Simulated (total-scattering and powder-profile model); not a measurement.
# InP₃: the same powder, randomly packed and textured

InP₃ in the trigonal space group R3̄m, a = 7.449 Å and c = 9.885 Å. The lines were simulated for X-rays of 0.3542 Å, once for crystallites that point in all directions alike and once for a sample with a preferred orientation. Lines that stand closer than their width are drawn as one, and each pattern is scaled to its own strongest.

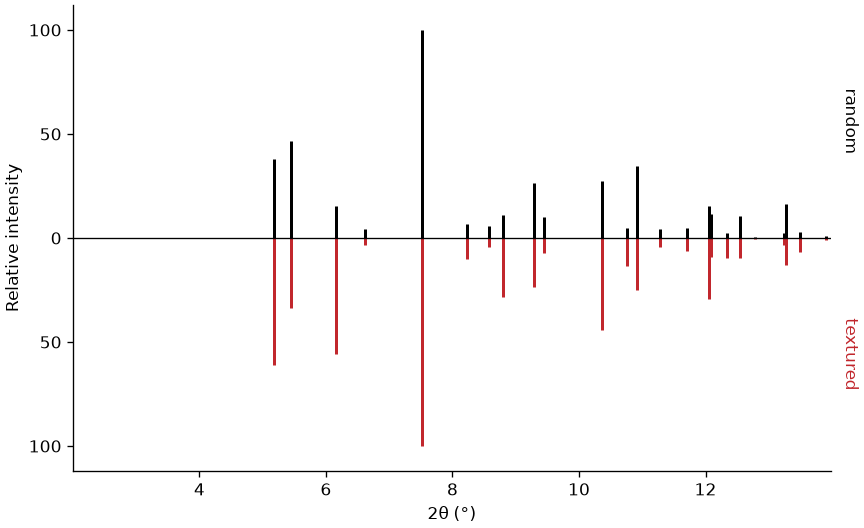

(003) at 6.2° changes most, from 15 % to 56 % of the strongest peak. The texture follows the March–Dollase function with parameter 0.7, under 1: crystallites lie mostly with (001) planes (on hexagonal axes) parallel to the sample's surface, as plates do, and reflections of planes near to them gain. Positions don't change, so such a pattern still fits the lattice but not the intensities that the structure alone would give.
